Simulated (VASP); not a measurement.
# Mn₃CGe: which moments are parallel?

Mn₃CGe (space group I4/mcm, No. 140). Collinear spins, r²SCAN+U in VASP. Red arrows stand for moments up, blue ones for moments down; the arrows' direction in space is only a way to draw them. Other atoms are drawn small. Thin lines mark a cell that repeats in the calculation.

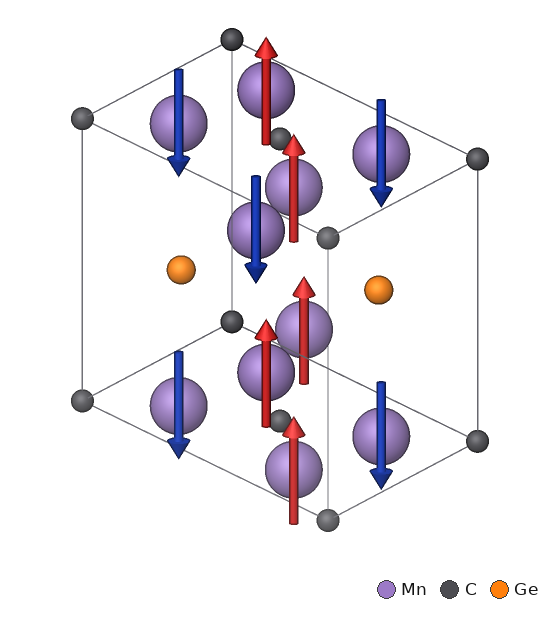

The Mn atoms carry 4.28 μB each, as VASP attributes them to the atoms. Counted once each, as many moments point up as down, so the order is antiferromagnetic; the picture shows some atoms more than once. Whether this order is the lowest in energy takes runs of other orders to tell.

Run time: 4.1 min on 2 MPI ranks of Intel Xeon Platinum 8375C at 2.90GHz (Ice Lake), shared host (VASP, SCF, r2SCAN+U, spin-polarised, Mn3GeC, 10 atoms, k-mesh 5×5×5, cutoff 480 eV).
